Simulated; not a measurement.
# Si on the Zn site in ZnS: how the atoms around it move

Si on the Zn site in ZnS, a crystal with space group F4̄3m: neutral, in a supercell of 54 atoms. The atoms were relaxed with r²SCAN.

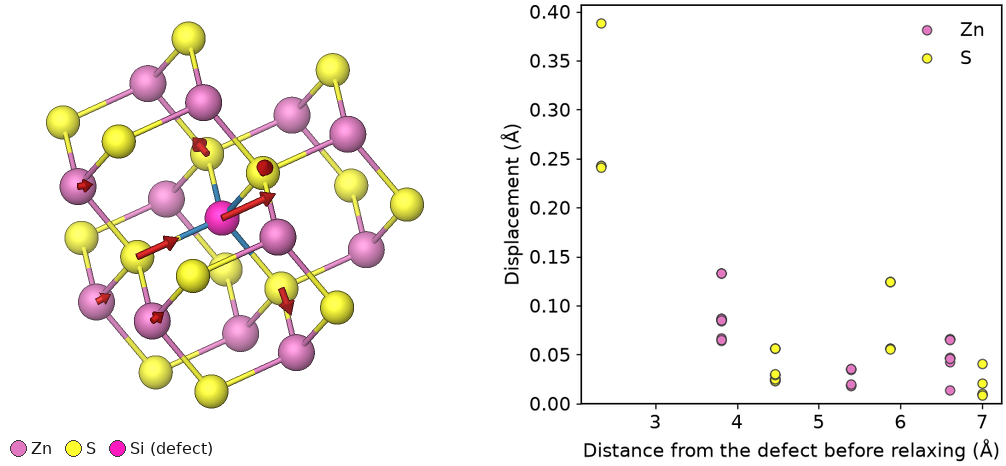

Left: the surroundings of the defect before relaxing, with arrows 3 times as long as the displacements. Right: how far each other atom moves.

The nearest neighbours of the Si atom are four S. Their distance from it grows from 2.33 to 2.45 Å on average. Si itself leaves the site's centre by 0.50 Å. The largest displacement of another atom is 0.39 Å; beyond 5.7 Å, half the shortest distance between a defect and its periodic image, no atom moves by more than 0.13 Å.

Run time: 4.3 min on 4 threads of Intel Xeon Platinum 8259CL at 2.50GHz (Skylake/Cascade Lake), shared host (relaxation of atoms, r2SCAN, Zn26SiS27, 54 atoms, k-mesh 1×1×1, cutoff 500 eV).
